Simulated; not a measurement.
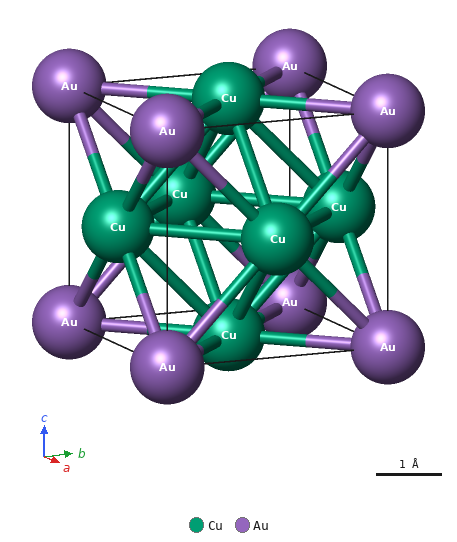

The structure as given in the input (ball-and-stick view of the cell of the calculation, seen slightly off an axis). An atom can appear more than once, as a periodic image. Near neighbours in the periodic cell (some may lie outside the picture): Cu has 4 Au at 2.63 Å and 8 Cu at 2.63 Å; Au has 12 Cu at 2.63 Å.

## Field-gradient calculation of Cu3Au

The run: field-gradient calculation of Cu3Au (Pm-3m, 4 atoms in the cell). Method and program: DFT, LDA, all-electron PAW with datasets made for the crystal, scalar-relativistic, no spin polarisation.

The structure derives from an entry of the Crystallography Open Database. Its volume is 0.98 times that of the source entry. It belongs to a series of runs on one base structure; here: volume scaled by 0.98, crystal datasets.

**The input**
```yaml
crystal:
  lattice:
    - [3.7148985725, 0.0, 0.0]
    - [0.0, 3.7148985725, 0.0]
    - [0.0, 0.0, 3.7148985725]
  atoms:
    - { symbol: Cu, position: [0.0, 0.5, 0.5] }
    - { symbol: Cu, position: [0.5, 0.0, 0.5] }
    - { symbol: Cu, position: [0.5, 0.5, 0.0] }
    - { symbol: Au, position: [0.0, 0.0, 0.0] }
kpoints:
  mp_grid: { grid: [9, 9, 9] }
scf:
  occupations: { method: fermi_dirac, width: 0.08 }
hamiltonian:
  xc: lda
  pseudopotentials: { kind: all_electron, datasets: crystal }
output:
  forces: true
  stress: true
  eigenvalues: true
  efg: { contact_densities: true }
```

Machine: 1 thread of Arm Neoverse V2, 112 GiB of memory available, shared host.

Run as:
```bash
dft run input.yaml --threads 1 --pin off --max-ram 4096MiB --backend cpu --events-out ev --progress --plain --runs-dir out
```

**Log**
```
hamiltonian.pseudopotentials.datasets: crystal makes datasets for this crystal and solves the spheres of its atoms anew in each pass: cutoff 300.0 eV, the density's 1200.0 eV; recipe cf2a21b30bda.33, for an error of 0.50 meV an atom under PBE, 2.0 meV for the cell; an energy difference from a run of another recipe may be off by several times the error for the cell, under r2SCAN by more, where some 0.1 meV an atom stays at smaller errors; Cu in spheres of 1.281 Å, 11 of its electrons in bands, 8 on its site; Au in spheres of 1.339 Å, 11 of its electrons in bands, 8 on its site; only band paths and densities of states list, in semicore columns, the levels of the semicore shells that are solved separately: 3s of Cu, 3p of Cu, 5s of Au, 5p of Au
band count auto-derived: 29 (N_el = 44.0; filled up to band 22; 27 by the electrons, moments and atoms)
Au: output.efg is read without spin–orbit coupling, which moves field gradients at and beside such atoms by some per cent and up to a factor of two; PAW files take it under magnetization.noncollinear and magnetization.spin_orbit
Engine: dft, aarch64-unknown-linux-gnu
Pseudopotentials: kind: all_electron
Pseudopotential: Cu, paw, valence charge 19, recommended cutoff 300 eV (normal), crystal/all_electron/lda/scalar/gaussian/Cu, Koelling and Harmon's equation, gaussian nucleus
Pseudopotential: Au, paw, valence charge 19, recommended cutoff 300 eV (normal), crystal/all_electron/lda/scalar/gaussian/Au, Koelling and Harmon's equation, gaussian nucleus
Functional definition: SPW92
  exchange = slater_x
  correlation = pw_c
Crystal: 4 atoms, lattice volume = 51.267 Å³
Basis set: ecut = 300 eV, 619 PW (Γ)
Bands: 29, of which v1, the nominal top of the filled ones, is band 22 counted from 1 (21 counted from 0)
Symmetry: 48 space group operations
Space group: Pm-3m (ITA 221), of the structure as read, at distance tolerance 3.7e-5 Å
k-points: 35 of 729
Non-local potential: Cu, projectors of the file, l = 0: 1, l = 1: 1, l = 2: 2
Non-local potential: Au, projectors of the file, l = 0: 1, l = 1: 1, l = 2: 2
PAW form: soft (Blöchl's): semilocal exchange-correlation on the pseudo side does not see the compensation charge
PAW one-centre angular grid: Cu, 590 points (default); XC on its mesh's 1903 points in the sphere
PAW one-centre angular grid: Au, 590 points (default); XC on its mesh's 1807 points in the sphere
Initial density: superposition of atomic densities (neutral atoms: chi_scale 0, normalization atom)
Initial wavefunctions: pseudopotential atomic-orbital guess
Functional: x = slater, c = lda
iter 1 solved again at ethr=2.73e-2 eV; its pass at ethr=1.00e-1 eV (dr2=1.20e1 eV) is discarded
SCF iter   1: F=—  HF=-651839.153854 eV  |F-HF|=—  |Δ(HF+E_count)|=         —  Δρ=1.70e-1  dr2=1.23e1  ethr=2.73e-2  ⟨swp⟩=2.3  Hψ=5303  notcnv=0
preconditioner: auto → Kerker (q_TF=auto, 2.660 Å⁻¹)  [metal: Δε(μ)=0.061 eV  Ē_g=9.060 eV  σ=0.080 eV  W_gap=0.19  n_scr=18 (ndim 8)  ℏωp=34.4 eV  f_vac=0.000  D(μ)=1.52/eV (n_scr^D=6)]
SCF iter   2: F=—  HF=-651838.038999 eV  |F-HF|=—  |Δ(HF+E_count)|=    1.11e0  Δρ=7.66e-2  dr2=4.05e0  ethr=2.73e-2  ⟨swp⟩=3.0  Hψ=2653  notcnv=0
SCF iter   3: F=—  HF=-651836.161188 eV  |F-HF|=—  |Δ(HF+E_count)|=    1.88e0  Δρ=6.22e-2  dr2=1.69e0  ethr=9.21e-3  ⟨swp⟩=3.1  Hψ=2768  notcnv=0  defer=2
SCF iter   4: F=—  HF=-651835.662884 eV  |F-HF|=—  |Δ(HF+E_count)|=   4.98e-1  Δρ=2.33e-2  dr2=2.48e-1  ethr=3.85e-3  ⟨swp⟩=2.0  Hψ=2031  notcnv=0
iter 5 solved again at ethr=1.75e-5 eV; its pass at ethr=5.65e-4 eV (dr2=7.70e-3 eV) is discarded
SCF iter   5: F=—  HF=-651835.644470 eV  |F-HF|=—  |Δ(HF+E_count)|=   1.84e-2  Δρ=4.11e-3  dr2=7.83e-3  ethr=1.75e-5  ⟨swp⟩=2.7  Hψ=4233  notcnv=0
SCF iter   6: F=—  HF=-651835.648724 eV  |F-HF|=—  |Δ(HF+E_count)|=   4.25e-3  Δρ=1.39e-3  dr2=5.68e-4  ethr=1.75e-5  ⟨swp⟩=3.0  Hψ=2187  notcnv=0
SCF iter   7: F=—  HF=-651835.650040 eV  |F-HF|=—  |Δ(HF+E_count)|=   1.32e-3  Δρ=1.76e-3  dr2=1.46e-3  ethr=1.29e-6  ⟨swp⟩=3.0  Hψ=2514  notcnv=0
SCF iter   8: F=—  HF=-651835.649779 eV  |F-HF|=—  |Δ(HF+E_count)|=   2.61e-4  Δρ=9.66e-4  dr2=4.58e-4  ethr=1.29e-6  ⟨swp⟩=2.0  Hψ=1802  notcnv=0
SCF iter   9: F=—  HF=-651835.649620 eV  |F-HF|=—  |Δ(HF+E_count)|=   1.59e-4  Δρ=6.62e-5  dr2=3.49e-6  ethr=1.04e-6  ⟨swp⟩=3.0  Hψ=2011  notcnv=0
SCF iter  10: F=—  HF=-651835.649621 eV  |F-HF|=—  |Δ(HF+E_count)|=   1.68e-6  Δρ=2.22e-5  dr2=2.53e-7  ethr=7.93e-9  ⟨swp⟩=3.0  Hψ=2368  notcnv=0
SCF iter  11: F=-651835.649621 eV  HF=-651835.649621 eV  |F-HF|=1.03e-7  |Δ(HF+E_count)|=   4.99e-8  Δρ=6.84e-6  dr2=4.69e-8  ethr=5.75e-10  ⟨swp⟩=3.0  Hψ=2176  notcnv=0
SCF 1 converged in 11 iterations: F = -651835.649627 eV  dr2 = 4.69e-8
  Residual-converged pass: ⟨swp⟩=3.1  Hψ=1997  notcnv=0  max |occ|·‖R‖ = 6.7e-6 eV (tolerance 6.7e-6 eV)  dr2=4.70e-8  dr2_onsite=7.75e-8  max |Δocc| = 5.4e-10
  greatest PAW one-centre occupation: 0.945 electrons in one spin orbital (limit 2), on the Cu atom at site 0 (counted from 0), in its partial waves of l = 2
```

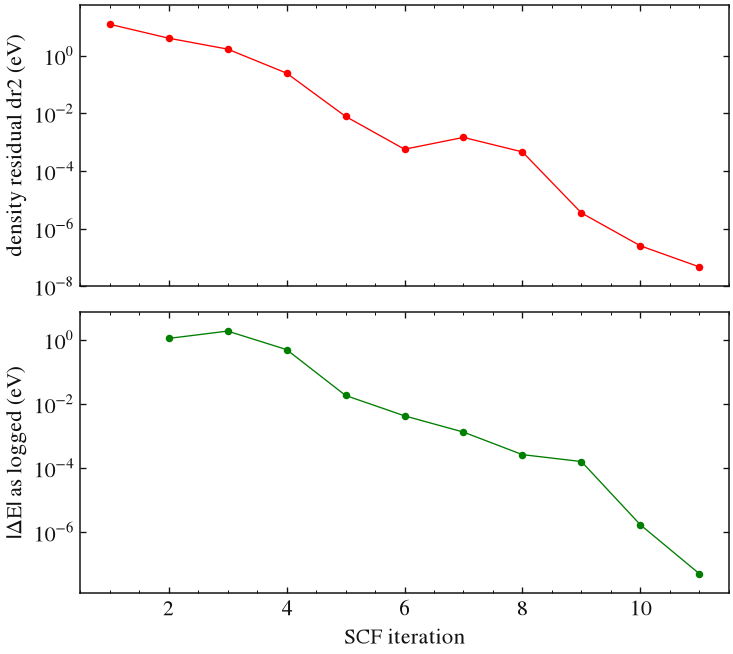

Convergence of the self-consistent field: density residual dr2 and size of the energy change against the SCF iteration. The residual comes down, with one marked jump up, by a factor of about 2.5, at step 7.

```
SCF converged after 11 iterations
Free energy (F): -651835.649627 eV
Harris-Foulkes:  -651835.649627 eV  (|F-HF|=1.03e-7)
Internal energy: -651835.631108 eV  (E = F + TS)
E sigma→0 (E₀):  -651835.640368 eV
Entropy (-TS):   -0.018519 eV (-4.630 meV/atom)
Past the cutoff: the bands carry plane waves up to 1.75 times it, of which those up to 1.5 times it add -0.000529 eV an atom, each by itself; the spheres take 0.000339 eV an atom off the energy for waves past 1.75 times it
By the cutoff:   a pressure is off by up to 0.010 GPa (1.2 times the spheres' own share and the shells' term, over an atom's volume, and 0.004 GPa: a bound that held against runs at twice the plane waves)
Past the cutoffs: a stress includes 0.0022 GPa for waves and charges beyond them, in addition to the slope of what the spheres take
In the spheres:  the bands' charges fall short by 3.5e-7 e at most (sound up to 1e-3), those of shells solved beside the bands by 2.8e-7 e (sound up to 5e-4)
Fermi energy:    19.680691 eV
--- Per-component energies (eV) ---
  E_band       = 712.518330
  E_kinetic    = 462.696725
  E_local      = -7481.269800  (includes V_loc(G=0)·N_el)
  E_nonlocal   = 258.898418
  E_hartree    = 4043.029924
  E_xc         = -195.148044
  E_vxc        = -229.997231  (∫ρ·V_xc dr)
  E_paw        = -661711.526558  (= ΣΔE_a)
  E_vpaw       = -26002.787244  (= ΣTr[D̂ρ^β])
  E_ewald      = -12831.230657
  E_smearing   = -0.018519  (= −TS)
  E_closure    = 25618.918884  (closes the sum)
  Σ components = -651835.649627   (vs F -651835.649627, Δ=0.00e0)
  The terms above E_closure are by the made datasets' own strengths, without shells solved beside the bands.
--- Forces (eV/Å), atoms counted from 1 ---
  atom   1  Cu     0.00000000     0.00000000     0.00000000
  atom   2  Cu     0.00000000    -0.00000000     0.00000000
  atom   3  Cu     0.00000000    -0.00000000    -0.00000000
  atom   4  Au    -0.00000000    -0.00000000    -0.00000000
  max |Σ_I F_I| component: 4.95e-29 eV/Å
--- Stress (GPa, compression-positive) ---
       -6.091208       0.000000       0.000000
        0.000000      -6.091208       0.000000
        0.000000       0.000000      -6.091208
  P = ⅓ Tr σ = -6.0912 GPa (-60.912 kbar)
  It holds what live shells' own plane waves past their cutoff add
--- PAW observables at the nuclei: V_zz in 10²¹ V/m², potentials from the cell's mean, atoms counted from 1 ---
  atom   1  Cu V_zz =    +1.708418   η = 0.0000   by run symmetry: allowed
            electrostatic potential = -3761.767804 V   contact ρ = 146845.287735 e/Å³
  atom   2  Cu V_zz =    +1.708418   η = 0.0000   by run symmetry: allowed
            electrostatic potential = -3761.767804 V   contact ρ = 146845.287737 e/Å³
  atom   3  Cu V_zz =    +1.708418   η = 0.0000   by run symmetry: allowed
            electrostatic potential = -3761.767804 V   contact ρ = 146845.287735 e/Å³
  atom   4  Au V_zz =    +0.000000   η = 0.0000   by run symmetry: forbidden
            electrostatic potential = -16450.756846 V   contact ρ = 13020644.385969 e/Å³
--- Band table (eV; the first three rows and the last of 35) ---
  k-point 0: bands = ["9.7360", "13.0768", "13.0768", "13.9284", "13.9284", "13.9284", "14.9282", "16.4408", "16.4408", "16.4408", "17.3587", "17.3587", "17.9684", "18.0281", "18.0281", "18.1160", "18.1160", "18.1160", "18.2931", "18.2931", "18.2931", "20.8453", "20.8453", "20.8453", "25.8198", "27.3544"]
  k-point 1: bands = ["9.8881", "13.1359", "13.1511", "13.9608", "13.9678", "13.9678", "14.9663", "16.3982", "16.4719", "16.4719", "17.3064", "17.3775", "17.8778", "17.8778", "17.9225", "17.9596", "17.9920", "18.1161", "18.1237", "18.1237", "18.2927", "20.0244", "21.3229", "21.3229", "26.1649", "27.2866"]
  k-point 2: bands = ["10.3313", "13.2943", "13.3288", "14.0480", "14.0799", "14.0799", "15.0688", "16.2849", "16.5526", "16.5526", "17.1454", "17.2845", "17.2845", "17.4317", "17.7640", "17.7676", "17.9078", "17.9078", "17.9257", "18.1163", "18.2917", "18.5074", "22.3778", "22.3778", "26.4781", "27.1044"]
  k-point 34: bands = ["13.0279", "13.0719", "13.0719", "14.1351", "15.1193", "15.1193", "16.3205", "16.4010", "16.4010", "16.6459", "16.6459", "16.6940", "17.5262", "17.5518", "17.5518", "17.9645", "17.9700", "17.9700", "17.9868", "18.0519", "18.0519", "19.0074", "19.0074", "19.0509", "22.5555", "24.0085"]
```

**Summary**

```csv
quantity,value
outcome,converged
space group (tolerance 0.01 Å),Pm-3m (221)
electrons in bands (core shells apart),44
free energy,−651835.6496 eV
Fermi energy,19.681 eV
pressure,−6.09 GPa
field gradient V_zz (10²¹ V/m²),"Cu 1.71, Cu 1.71, Cu 1.71, Au 0.0000"
largest force (length of the vector),under 0.001 eV/Å
wall time,18 s
peak memory,0.72 GiB
```

**Notes**

The program warns: the field gradients leave out spin–orbit coupling. Spin–orbit coupling is left out, which matters for Au. The cell is under a tension of 6.1 GPa at this level, so it is not at its equilibrium volume.
